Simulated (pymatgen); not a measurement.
# Ge: X-ray and neutron lines compared

Ge, cubic, space group Fd3̄m (No. 227), with a = 15.251 Å (computed by DFT). The two patterns below are simulations from the same structure, for Co Kα radiation (1.7903 Å) and neutrons of 2.0775 Å (without magnetic scattering). The axis d doesn’t depend on the wavelength, so lines of the same planes stand at the same place.

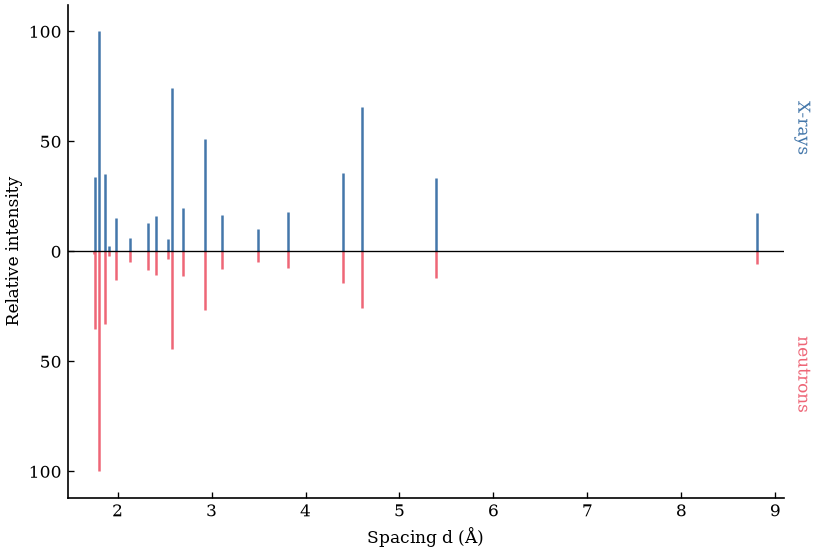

(822), at d = 1.797 Å, is the strongest line with both in the range shown. (311) goes from 66 % with X-rays to 26 % with neutrons. Both patterns are scaled to their strongest line in the range shown; lines under about 2 % are missing.

Run times and hardware (pymatgen, Ge), all on 1 thread of Arm Neoverse N1, shared host:

| run | wall time |
| --- | --- |
| X-ray powder pattern | 2.8 s |
| neutron powder pattern | 2.8 s |
